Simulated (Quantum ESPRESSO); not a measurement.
# Infrared lines of BN

BN in the trigonal space group R3m, with a = 2.489 Å and c = 9.664 Å. Zone-centre modes computed with LDA in Quantum ESPRESSO (a plane-wave cutoff of 1143 eV and 9 × 9 × 9 k-points), at the computed lattice constants. Each line is drawn with a width of 6 cm⁻¹, chosen for the plot; the lines are those of transverse modes, and the longitudinal ones of polar modes lie higher.

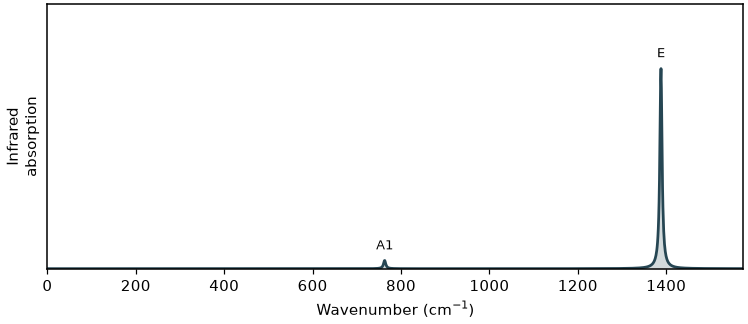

The primitive cell has two atoms, so there are 3 optical modes at the zone centre; they fall on two frequencies. The strongest infrared line is the E one at 1388.0 cm⁻¹.

Wall times in the study that this comes from, which may hold more runs than are used here (LDA, BN, 2 atoms, k-mesh 9×9×9, cutoff 84 Ry), on shared hosts:

| program | run | hardware | wall time |
| --- | --- | --- | --- |
| Quantum ESPRESSO's pw.x | SCF | 4 MPI ranks of Arm Neoverse V1 | 9.2 s |
| Quantum ESPRESSO's ph.x | phonons by linear response | 4 MPI ranks of Arm Neoverse V1 | 85 s |
| Quantum ESPRESSO's dynmat.x | zone-centre modes, IR and Raman | 1 thread of Arm Neoverse V1 | 0.45 s |

Each time is that of one step. Some steps read the files of earlier runs, which need not all be listed here.

[This study's Quantum ESPRESSO runs used version 7.5.]
